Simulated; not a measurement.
# Structure of Hf₂Cu

Hf₂Cu in the tetragonal space group I4/mmm; a = 3.159 Å and c = 11.145 Å. This is the relaxed structure, by r²SCAN.

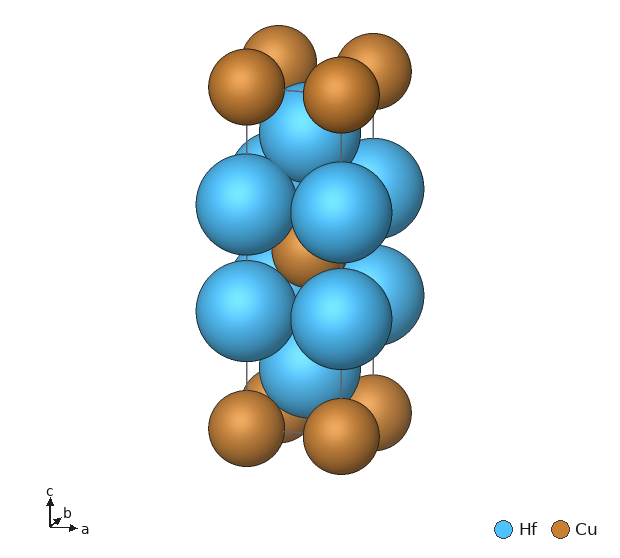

Balls are drawn so that nearest neighbours touch.

Around each Hf lie nine Hf and four Cu, 2.83–3.48 Å away. Each Cu has eight Hf neighbours, 2.83 Å away, at the corners of a cube.

The conventional cell holds 2 formula units in 111.2 Å³, which makes a density of 12.56 g/cm³. Whether Hf₂Cu takes this structure at room conditions isn't tested here.

Cost of the run (cell relaxation, r2SCAN, Hf2Cu, 3 atoms, k-mesh 17×17×17, cutoff 500 eV): 97 s of wall time on 4 threads of Intel Xeon Platinum 8559C (Emerald Rapids), shared host.
